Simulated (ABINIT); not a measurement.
Consider WS2 (Tungstenite), space group P6_3/mmc.

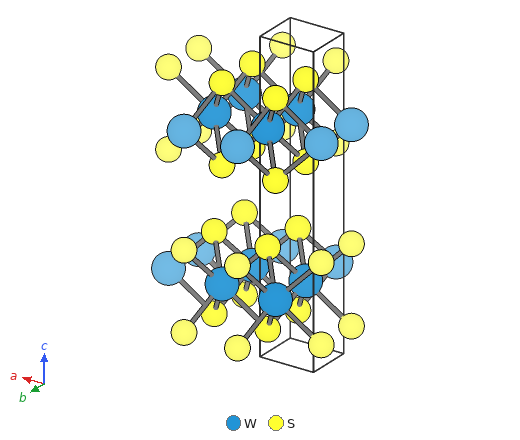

The structure (tungsten blue, sulfur yellow). 2×2×1 cells are drawn. Some periodic images of atoms are drawn too.

```xyz
6
Lattice="3.1250 0.0000 0.0000 -1.5625 2.7064 0.0000 0.0000 0.0000 12.1570" Properties=species:S:1:pos:R:3 pbc="T T T"
W     0.0000    1.8042    3.0393
W     1.5625    0.9021    9.1178
S     0.0000    1.8042    7.5567
S     1.5625    0.9021    1.4782
S     0.0000    1.8042   10.6789
S     1.5625    0.9021    4.6004
```

Method: DFT LDA, scalar-relativistic, plane waves, PseudoDojo norm-conserving pseudopotentials (ABINIT 10.8.3). Run with cutoff 29 Ha, 9×9×2 k-mesh, nonlocal form spherical harmonics, fixed occupations, acoustic sum rule “1”, chneut 1.

The database entry behind the starting cell differs from later determinations by our own check (an axis about 1.4 % long against later determinations), so it need not match the best structure at ambient conditions.

Q: Predict the static dielectric tensor (ions relaxed, fixed cell).

With one main axis (hexagonal system), two principal values must be equal and the third, along that axis, is free. Polar modes add to the electronic screening, so the static value lies above ε∞ (11.69 on average), here by 0.07. The principal values of the static dielectric tensor (ions relaxed, fixed cell) are 6.76, 14.25 and 14.25.

Static dielectric tensor (ions relaxed, fixed cell):

```
14.25  0.00  0.00
 0.00 14.25  0.00
 0.00  0.00  6.76
```

Wall times in the study that this comes from, which may hold more runs than are used here (ABINIT, LDA, WS2, 6 atoms, k-mesh 9×9×2, cutoff 29 Ha), on shared hosts:

| run | hardware | wall time |
| --- | --- | --- |
| single point | 16 MPI ranks of Arm Neoverse V1 | 18 s |
| zone-centre linear response | 16 MPI ranks of Arm Neoverse V1 | 7.9 min |
| zone-centre analysis | 1 thread of Arm Neoverse V1 | 0.52 s |

Each time is that of one step. Some steps read the files of earlier runs, which need not all be listed here.

[Host names and launcher messages were left out of these logs when they were recorded.]

[Logs are printed without paths, hosts, clocks, repeated set-up lines and the standing remarks that a program may print on its own settings, such as how far it seeks lower states.]

[Hosts, paths, dates, database ids (printed as entryN), source tags and the programs' standing remarks are cut or masked in the printed files.]
